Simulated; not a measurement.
# Charge state 0 of V_O (site 1) in SnP2O7 (P-1), part 2 of 2

How does the lattice of SnP2O7 (P-1) respond to V_O (site 1) at charge 0, and which states lie at the filling edge? The model is a cell of 80 host atoms with 1 O taken out.

Plane-wave PAW DFT, PBEsol and r2SCAN; relaxation and single points of a defect supercell.

So far: Set-up; Relaxing the atoms, PBEsol.

## Step 3: Single point

Level of this step: plane-wave PAW DFT, PBEsol; single point of a neutral defect supercell on the structure relaxed with PBEsol.

Defect states can disperse in a cell of this size, so the energy is taken again at a 2×2×2 shifted mesh, on the relaxed structure. This run also reports how far each state near the gap is spread.

The sampling is now a 2×2×2 shifted mesh.

Contents of q0.point/input.yaml:

```yaml
crystal:
  checkpoint: "../q0.relax.run"
  host: checkpoint
basis:
  ecutwfc: 420
  xc_grid: 2
hamiltonian:
  xc: pbesol
kpoints:
  mp_grid: { grid: [2, 2, 2], shift: [0.5, 0.5, 0.5] }
scf:
  occupations: { method: fermi_dirac, width: 0.01 }
  max_iter: 60
output:
  forces: true
  eigenvalues: true
  charged_corrections:
    epsilon: [2.8, 2.77, 2.75]
    static_epsilon: [[6.3, 0.2, -0.02], [0.2, 6.28, -0.03], [-0.02, -0.03, 6.1]]
    defect_position: [0.580037, 0.555857, 0.466618]
  eigenstates: { localisation: true }
  populations: true
  band_densities: [{ bands: [v1, v1] }, { bands: [c1, c1] }]
  write_density: true
  write_potential: true
  volumetric_format: npy
checkpoint:
  read: "../q0.relax.run"
  write: "../q0.point.run"
  compress: false
  write_wavefunctions: false
  write_every: 100000
```

The run is started by

```bash
dft run input.yaml --threads 4 --pin off --max-ram 15073MiB --backend cpu --events-out ev --progress --plain --runs-dir out
```

Numbers of over 12 decimals in the logs are rounded to 6 here.

What it wrote:

```text
[...]
crystal.checkpoint: the structure is that of <dir>, a `relax` run, at its step 9: its result, under pbesol at a charge of 0 e; 79 atoms read, 0 with a starting moment; crystal.structure_sha256 for this input is
[...]
Crystal: 79 atoms, lattice volume = 1093.435 Å³
Basis set: ecut = 420 eV, 21345 PW (Γ), exchange–correlation on 192×144×144 points (8 copies of the dense FFT grid, shifted against one another)
Bands: 340, of which v1, the nominal top of the filled ones, is band 261 counted from 1 (260 counted from 0)
Symmetry: 1 space group operations
[...]
k-points: 4 of 8 (time reversal used)
[...]
Stability of the state it starts from, as read at its close in the unpolarized treatment: not read negative (Ritz values of 1 − χ₀K, real part plus size of imaginary part, from 1.0 to 1.2, by its mixing steps under no symmetry)
[...]
iter 1 solved again at ethr=2.82e-7 eV; its pass at ethr=3.10e-3 eV (dr2=1.47e-3 eV) is discarded
[...]
SCF iter   6: F=-90309.595185 eV  HF=-90309.595185 eV  |F-HF|=2.46e-8  |Δ(HF+E_count)|=   1.61e-7  Δρ=1.64e-6  dr2=3.11e-8  ethr=1.92e-11  ⟨swp⟩=16.0  Hψ=10283  notcnv=0
SCF 1 converged in 6 iterations: F = -90309.595185 eV  dr2 = 3.11e-8
[...]
SCF converged after 6 iterations
Free energy (F): -90309.595185 eV
[...]
Internal energy: -90309.595185 eV  (E = F + TS)
E sigma→0 (E₀):  -90309.595185 eV
Fermi energy:    5.140371 eV
[...]
--- Forces (eV/Å), atoms counted from 1 ---
  atom   1  Sn    -0.01170107     0.01146739     0.00177244
  atom   2  Sn     0.01440714     0.00877945    -0.01515099
  [... 17 atoms left out ...]
  atom  20  P      0.01841090     0.01414867     0.00401596
  [... 4 atoms left out ...]
  atom  25  O      0.00397768    -0.00810214    -0.00694260
  [... 18 atoms left out ...]
  atom  44  O     -0.00020267    -0.00607339     0.01291806
  [... 7 atoms left out ...]
  atom  52  O     -0.00673313     0.00086169     0.00121726
  [... 4 atoms left out ...]
  atom  57  O      0.00749373     0.01549929    -0.01261833
  [... 9 atoms left out ...]
  atom  67  O      0.00649496    -0.01523311    -0.00756513
  [... 2 atoms left out ...]
  atom  70  O      0.00316709    -0.00001300    -0.02786081
  atom  71  O     -0.01410560     0.01507515    -0.01906372
  [... 7 atoms left out ...]
  atom  79  O     -0.00142265    -0.01406871     0.01605799
  max |Σ_I F_I| component: 6.32e-5 eV/Å
--- Band table (eV) ---
[...]
[... further k-points left out ...]
--- Löwdin populations: 79 sites ---
  site symbol       q [e]
     0     Sn     12.4628
     1     Sn     12.1765
  [... 17 atoms left out ...]
    19      P      3.3598
  [... 4 atoms left out ...]
    24      O      6.7552
  [... 18 atoms left out ...]
    43      O      6.7784
  [... 7 atoms left out ...]
    51      O      6.7743
  [... 4 atoms left out ...]
    56      O      6.7611
  [... 9 atoms left out ...]
    66      O      6.7065
  [... 2 atoms left out ...]
    69      O      6.7725
    70      O      6.7621
  [... 7 atoms left out ...]
    78      O      6.7466
  spilling = 0.013714 (of n_electrons = 522.000000)
--- Band densities, each state counted as filled ---
  window                                       electrons  max residual (eV)  cut levels
  bands: [v1, v1]                               2.000000             3.5e-9           0
  bands: [c1, c1]                               2.000000             4.5e-4           0
```

Run time: 2.3 min. Hardware: 4 threads of Arm Neoverse V2, shared host; peak memory 6.3 GiB; 9.1 min of CPU time.

Under PBEsol at a 2×2×2 shifted mesh the largest force component on this structure is 0.04 eV/Å.

From eigenstates.tsv, first k-point; energies on the run's zero. The participation number counts the atoms that a state is spread over, of 79; bands count from 0.

```tsv
spin	band	energy (eV)	occupation	participation	largest share on	share
both	255	2.810	2.00	33.8	O76	0.07
both	256	2.823	2.00	33.5	O42	0.07
both	257	2.851	2.00	21.1	O32	0.12
both	258	2.888	2.00	22.6	O29	0.11
both	259	2.932	2.00	7.1	O29	0.27
both	260	3.359	2.00	9.1	P20	0.23
both	261	6.927	0.00	8.2	Sn1	0.29
both	262	7.676	0.00	18.4	Sn4	0.19
both	263	7.803	0.00	33.9	Sn6	0.08
both	264	7.889	0.00	34.8	Sn7	0.10
both	265	7.952	0.00	21.7	Sn5	0.15
```

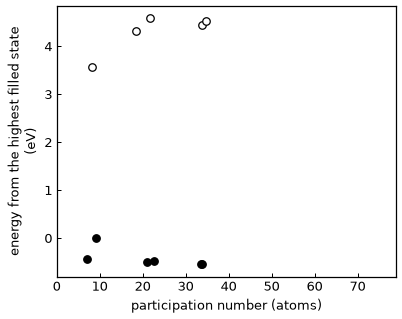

States next to the filling edge at the first k-point: energy against spread. Filled marks are occupied, open marks empty.

Under PBEsol at the first k-point of a 2×2×2 shifted mesh, the highest filled state is spread over 9 of 79 atoms, and the lowest empty one, 3.57 eV above it, is spread over 8 of 79 atoms.

Löwdin populations of the atoms near the centre, and their excess over far atoms of the same element, which can also hold differences between inequivalent host sites (the log counts sites from 0):

```tsv
atom	distance from the centre (Å)	electrons	excess
P20	1.34	3.360	0.565
Sn1	1.80	12.463	0.296
O67	2.29	6.706	-0.057
O79	2.30	6.747	-0.017
O71	2.59	6.762	-0.001
O70	2.74	6.773	0.009
O25	2.78	6.755	-0.008
O44	2.82	6.778	0.015
```

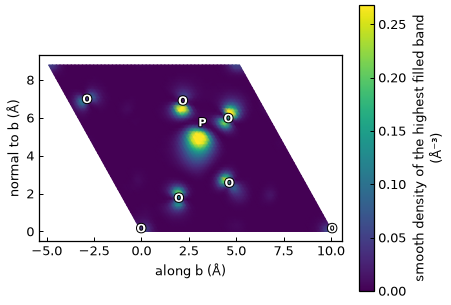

Smooth density of the highest filled band in the bc plane at fractional x = 0.580, through the centre, with atoms of P and O within 0.45 Å of it.

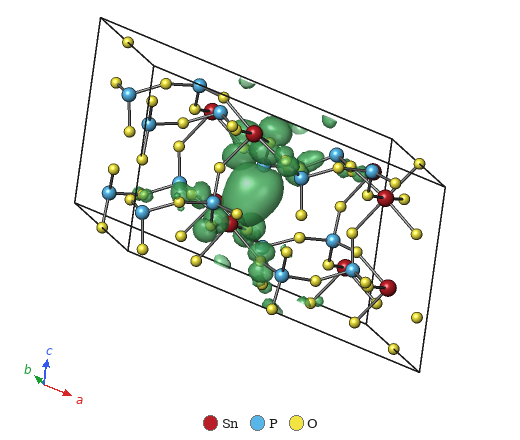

Surface of smooth density of the highest filled band = 0.019 Å⁻³, which holds about 70 % of the integral of its size. Bonds to atoms that aren't drawn are left out.

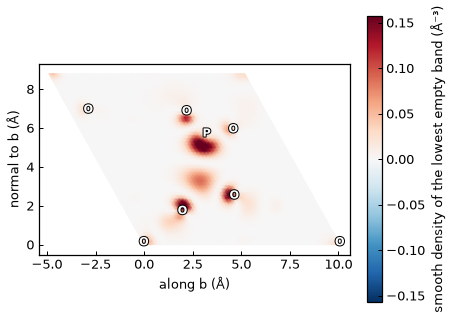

Smooth density of the lowest empty band in the bc plane at fractional x = 0.580, through the centre, with atoms of P and O within 0.45 Å of it.

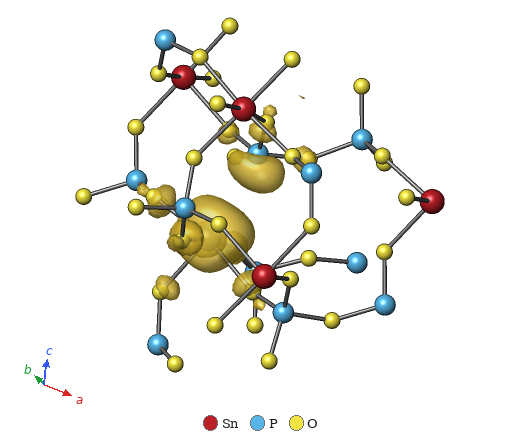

Surfaces of smooth density of the lowest empty band = ±0.054 Å⁻³, which hold about 50 % of the integral of its size. The two colours are the two signs. Atoms within 5.5 Å of the centre are drawn. Bonds to atoms that aren't drawn are left out.

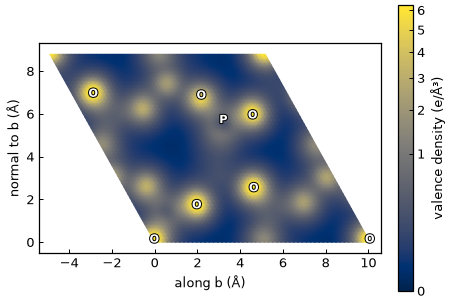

Valence density in the bc plane at fractional x = 0.580, through the centre, with atoms of P and O within 0.45 Å of it. It is the smooth field of the valence electrons, not physical close to the nuclei. The colour scale is stretched toward low values.

## Step 4: Single point, r2SCAN

r2SCAN on the same structure is run to see how far the result rests on the functional, though not on the errors that semilocal functionals share; the sampling changes too, to one point at (¼, ¼, ¼), so differences hold both changes. This run also reports how far each state near the gap is spread.

The sampling is now one point at (¼, ¼, ¼).

q0.r2scan/input.yaml, as its differences from q0.point/input.yaml of step 3:

```diff
@@ -4,8 +4,8 @@
 basis:
-  ecutwfc: 420
+  ecutwfc: 500
   xc_grid: 2
 hamiltonian:
-  xc: pbesol
+  xc: r2scan
 kpoints:
-  mp_grid: { grid: [2, 2, 2], shift: [0.5, 0.5, 0.5] }
+  mp_grid: { grid: [1, 1, 1], shift: [0.25, 0.25, 0.25] }
 scf:
@@ -26,5 +26,5 @@
   volumetric_format: npy
+  elf: true
 checkpoint:
-  read: "../q0.relax.run"
-  write: "../q0.point.run"
+  write: "../q0.r2scan.run"
   compress: false
```

What it wrote:

```text
[...]
Crystal: 79 atoms, lattice volume = 1093.435 Å³
Basis set: ecut = 500 eV, 27777 PW (Γ), exchange–correlation on 200×150×150 points (8 copies of the dense FFT grid, shifted against one another)
Bands: 340, of which v1, the nominal top of the filled ones, is band 261 counted from 1 (260 counted from 0)
Symmetry: 1 space group operations
[...]
k-points: 1
[...]
SCF iter   1: F=—  HF=-91757.756730 eV  |F-HF|=—  |Δ(HF+E_count)|=         —  Δρ=8.79e-3  dr2=7.77e-1  dr2_τ=7.10e0  ethr=1.77e-3  ⟨swp⟩=7.0  Hψ=1739  notcnv=0  defer=43
[...]
SCF iter   9: F=-91759.240658 eV  HF=-91759.240658 eV  |F-HF|=1.97e-8  |Δ(HF+E_count)|=   1.64e-7  Δρ=2.13e-6  dr2=4.68e-8  dr2_τ=6.15e-9  ethr=1.92e-11  ⟨swp⟩=24.0  Hψ=3590  notcnv=0
SCF 1 converged in 9 iterations: F = -91759.240658 eV  dr2 = 4.68e-8
[...]
SCF converged after 9 iterations
Free energy (F): -91759.240658 eV
[...]
atom  71  O     -0.13592762     0.16840540    -0.17893374
  [... 7 atoms left out ...]
  atom  79  O     -0.07368961    -0.19661984     0.22786076
  max |Σ_I F_I| component: 1.39e-3 eV/Å
--- Band table (eV) ---
[...]
--- Löwdin populations: 79 sites ---
  site symbol       q [e]
     0     Sn     12.3311
     1     Sn     12.0393
[...]
19      P      3.3030
[...]
24      O      6.8015
[...]
43      O      6.8259
[...]
51      O      6.8224
  [... 4 atoms left out ...]
    56      O      6.8086
  [... 9 atoms left out ...]
    66      O      6.7488
  [... 2 atoms left out ...]
    69      O      6.8205
    70      O      6.8117
  [... 7 atoms left out ...]
    78      O      6.7957
  spilling = 0.013581 (of n_electrons = 522.000000)
--- Band densities, each state counted as filled ---
  window                                       electrons  max residual (eV)  cut levels
  bands: [v1, v1]                               2.000000             1.8e-9           0
  bands: [c1, c1]                               2.000000             1.6e-4           0
[key lines of the parts left out:]
Fermi energy:    5.172835 eV
```

Elapsed: 62 s, on 4 threads; peak memory 2.8 GiB.

Under r2SCAN at one point at (¼, ¼, ¼) the largest force component on this structure is 0.38 eV/Å, so it isn't at rest in these settings.

Under r2SCAN at one point at (¼, ¼, ¼), the highest filled state is spread over 8 of 79 atoms, and the lowest empty one, 4.16 eV above it, is spread over 7 of 79 atoms.

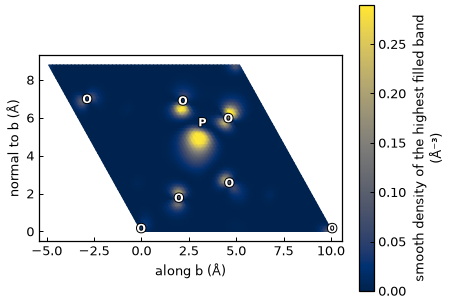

Smooth density of the highest filled band in the bc plane at fractional x = 0.580, through the centre, with atoms of P and O within 0.45 Å of it.

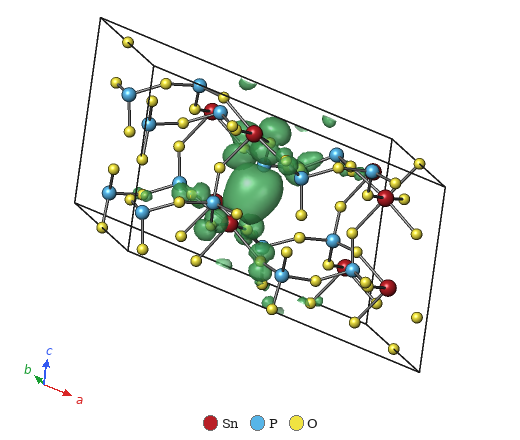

Surface of smooth density of the highest filled band = 0.023 Å⁻³, which holds about 70 % of the integral of its size. Bonds to atoms that aren't drawn are left out.

## Step 5: A variation

The first relaxation is repeated from another random start, with a change in its input.

Contents of q0.try0/input.yaml:

```yaml
crystal:
  lattice:
    - [-4.79405596, 9.90479183, 7.97434324]
    - [5.1340544, -3.74162659, 7.82332992]
    - [5.06851155, 3.70418079, -7.86518711]
  atoms:
    - { symbol: Sn, position: [0.47326112, 0.48770827, 0.22837775] }
    - { symbol: Sn, position: [0.47326112, 0.98770827, 0.72837775] }
[... 10 atom lines left out ...]
    - { symbol: P, position: [0.38167676, 0.29539679, 0.36116541] }
[... 6 atom lines left out ...]
    - { symbol: P, position: [0.61832324, 0.70460321, 0.63883459] }
[... 4 atom lines left out ...]
    - { symbol: O, position: [0.38244246, 0.32553944, 0.2267185] }
[... 18 atom lines left out ...]
    - { symbol: O, position: [0.56917027, 0.65175757, 0.2422169] }
[... 7 atom lines left out ...]
    - { symbol: O, position: [0.41996294, 0.44414296, 0.53338163] }
[... 4 atom lines left out ...]
    - { symbol: O, position: [0.3774152, 0.63821282, 0.30297781] }
[... 9 atom lines left out ...]
    - { symbol: O, position: [0.74102155, 0.76927287, 0.68789263] }
[... 2 atom lines left out ...]
    - { symbol: O, position: [0.56088279, 0.33263303, 0.13175828] }
    - { symbol: O, position: [0.56088279, 0.83263303, 0.63175828] }
[... 6 atom lines left out ...]
    - { symbol: O, position: [0.61755754, 0.17446056, 0.2732815] }
    - { symbol: O, position: [0.61755754, 0.67446056, 0.7732815] }
  host:
    repeats: [1, 1, 1]
    atoms:
      - { symbol: Sn, position: [0.47326112, 0.48770827, 0.22837775] }
      - { symbol: Sn, position: [0.47326112, 0.98770827, 0.72837775] }
      # ... 78 more atoms of the perfect host
basis:
  ecutwfc: 420
  xc_grid: 2
hamiltonian:
  xc: pbesol
kpoints:
  mp_grid: { grid: [1, 1, 1], shift: [0.25, 0.25, 0.25] }
scf:
  occupations: { method: fixed }
  max_iter: 60
output:
  forces: true
  charged_corrections:
    epsilon: [2.8, 2.77, 2.75]
    static_epsilon: [[6.3, 0.2, -0.02], [0.2, 6.28, -0.03], [-0.02, -0.03, 6.1]]
    defect_position: [0.580037, 0.555857, 0.466618]
relax:
  f_tol: 0.02
  max_steps: 40
  random_displacement: { amplitude: 0.05, seed: 850 }
  constraints:
    - { sites: [1, 2, 3, 4, 5, 6, 7, 8, 9, 10, 11, 13, 14, 15, 16, 17, 18, 20, 21, 22, 23, 25, 26, 27, 28, 29, 30, 31, 32, 33, 34, 35, 36, 37, 38, 39, 40, 41, 42, 44, 45, 47, 48, 49, 50, 52, 53, 54, 55, 57, 58, 59, 60, 61, 62, 63, 64, 65, 67, 68, 71, 72, 73, 74, 75, 76], fix: xyz }
```

What it wrote:

```text
[...]
Crystal: 79 atoms, lattice volume = 1093.435 Å³
Basis set: ecut = 420 eV, 21345 PW (Γ), exchange–correlation on 192×144×144 points (8 copies of the dense FFT grid, shifted against one another)
Bands: 340, of which v1, the nominal top of the filled ones, is band 261 counted from 1 (260 counted from 0)
Symmetry: 1 space group operations
k-points: 1
[...]
SCF iter   1: F=—  HF=-90309.027300 eV  |F-HF|=—  |Δ(HF+E_count)|=         —  Δρ=1.21e-2  dr2=1.29e0  ethr=1.77e-3  ⟨swp⟩=6.0  Hψ=1242  notcnv=0  defer=74
[...]
SCF iter   7: F=-90308.681336 eV  HF=-90308.681333 eV  |F-HF|=3.11e-6  |Δ(HF+E_count)|=   2.12e-5  Δρ=2.81e-5  dr2=9.77e-6  ethr=1.92e-9  ⟨swp⟩=6.0  Hψ=1173  notcnv=0
SCF 1 converged in 7 iterations: F = -90308.681336 eV  dr2 = 9.77e-6
[...]
relax step   1: F+E_penalty+E_count = -90308.68133630 eV  Δ(F+E_penalty+E_count) = +0.000e0 eV  max|allowed force component| = 4.000e0 eV/Å  Δτ_max = 0.0000 Å  (7 SCF iters, dr2 threshold 1.00e-5 eV, accepted)
[...]
relax step   2: F+E_penalty+E_count = -90309.17134338 eV  Δ(F+E_penalty+E_count) = -4.900e-1 eV  max|allowed force component| = 2.556e0 eV/Å  Δτ_max = 0.1037 Å  (5 SCF iters, dr2 threshold 1.00e-4 eV, accepted)
[...]
relax step   5: F+E_penalty+E_count = -90309.44812737 eV  Δ(F+E_penalty+E_count) = -6.086e-3 eV  max|allowed force component| = 1.793e-1 eV/Å  Δτ_max = 0.0485 Å  (5 SCF iters, dr2 threshold 1.24e-5 eV, accepted)
[...]
atom   2  Sn    -0.19378200    -0.00250575     0.08579749
  [... 17 atoms left out ...]
  atom  20  P      0.00697612    -0.00336307     0.00831575
  [... 4 atoms left out ...]
  atom  25  O     -0.00391040     0.00415279    -0.00299683
  [... 18 atoms left out ...]
  atom  44  O     -0.00296634    -0.00215926    -0.00296662
  [... 7 atoms left out ...]
  atom  52  O     -0.00334469    -0.00762063    -0.00179798
  [... 4 atoms left out ...]
  atom  57  O     -0.00260397    -0.00114573     0.00254236
  [... 9 atoms left out ...]
  atom  67  O     -0.00733138     0.00657677    -0.00388805
  [... 2 atoms left out ...]
  atom  70  O      0.00024437    -0.00340080     0.00157958
  atom  71  O     -0.00456519     0.00105894    -0.00226397
  [... 7 atoms left out ...]
  atom  79  O      0.00149926     0.00121686     0.00212281
  max |Σ_I F_I| component: 2.69e-5 eV/Å
--- Band table (eV) ---
[...]
--- Relaxed structure (7 steps of the walk, 7 accepted, 0 SCFs on fresh bases) ---
  F+E_penalty+E_count = -90309.44987864 eV   max|allowed force component| = 9.211e-3 eV/Å
  atoms:
    - { symbol: Sn, position: [0.477086, 0.493660, 0.239681] }
    - { symbol: Sn, position: [0.473261, 0.98770827, 0.72837775] }
[...]
- { symbol: P, position: [0.611261, 0.692042, 0.612885] }
[...]
- { symbol: O, position: [0.384157, 0.324992, 0.227130] }
[...]
- { symbol: O, position: [0.570038, 0.654068, 0.244964] }
[...]
- { symbol: O, position: [0.420751, 0.444720, 0.531625] }
    [... 4 atoms left out ...]
    - { symbol: O, position: [0.374825, 0.636968, 0.301344] }
    [... 9 atoms left out ...]
    - { symbol: O, position: [0.740075, 0.760723, 0.678903] }
    [... 2 atoms left out ...]
    - { symbol: O, position: [0.562685, 0.335856, 0.136344] }
    - { symbol: O, position: [0.560220, 0.833290, 0.627664] }
    [... 7 atoms left out ...]
    - { symbol: O, position: [0.612443, 0.658913, 0.749115] }
[key lines of the parts left out:]
SCF converged after 4 iterations
Free energy (F): -90309.449879 eV
Fermi energy:    3.700606 eV
```

The job ended after 1.8 min (4 threads; peak memory 2.2 GiB; 7 min of CPU time).

The run converged with other settings, drawn as a test and not checked for convergence; the results below rest on the first set.

What was changed: neighbours alone relax (within 3.6 A).

Its energy stands 0.183 eV above that of the sound run.

From the caveats of place-levels on the PBEsol run of this state at a 2×2×2 shifted mesh, each cut to its opening words:

- charge 0: the far atoms show a dipole or second moment of the defect's charge, for which the correction takes or leaves out 0.092 eV: further moments aren't read, and [...]
- charge 0: its displacements don't fall off away from the defect: farther atoms stand 0.054 Å off the host's places

## Step 6: Summary of results

| Item | Value |
| --- | --- |
| charge | 0 |
| total moment | none, the run has no spin polarisation |
| energy gained in the first finished relaxation of this state as set up | 3.15 eV, from the randomly displaced start |
| largest displacement from the ideal sites (PBEsol) | 0.27 Å |
| atoms nearest to the centre (PBEsol) | P 1.34, Sn 1.80, O 2.29, O 2.30, O 2.59, O 2.74, O 2.78 Å |
| highest filled state at the first k-point (PBEsol, 2×2×2 shifted mesh) | spread over 9 of 79 atoms |
| lowest empty state at the first k-point (PBEsol, 2×2×2 shifted mesh) | 3.57 eV above it, spread over 8 of 79 atoms |
| highest filled state at the first k-point (r2SCAN, one point at (¼, ¼, ¼)) | spread over 8 of 79 atoms |
| lowest empty state at the first k-point (r2SCAN, one point at (¼, ¼, ¼)) | 4.16 eV above it, spread over 7 of 79 atoms |

In words: At charge 0 the cell relaxes by 3.15 eV from its start (a figure that depends in part on that start) in its first finished relaxation; after the last one (PBEsol) atoms stand up to 0.27 Å from the ideal sites; at the first k-point (PBEsol, 2×2×2 shifted mesh) the highest filled state is spread over 9 of 79 atoms and the lowest empty one lies 3.57 eV above it. place-levels (PBEsol) holds charge 0 at 0 μB, and puts (+1/0) at 0.92 eV (no change of the lowest state) and (0/−1) at 3.84 eV above the valence top, with a gap of 4.17 eV. The energy fell by 3.148 eV from the randomly displaced start; against the sites as typed, O79 ends farthest off, by 0.27 Å, once the mean shift is taken out. Limits (PBEsol results): PBEsol makes the gap too small and tends to spread out bound carriers; spin–orbit coupling, which can matter with heavy atoms, is left out.

[Logs are printed without paths, hosts, clocks, repeated set-up lines and the standing remarks that a program may print on its own settings, such as how far it seeks lower states.]

[Hosts, paths, dates, database ids (printed as entryN), source tags and the programs' standing remarks are cut or masked in the printed files.]

[A defect's name tells the site on which it was built; relaxed atoms can leave that site.]

[For some hosts the program warned that the k-mesh of the response run may be too coarse for force constants and the static dielectric constant; such warnings are not shown here.]
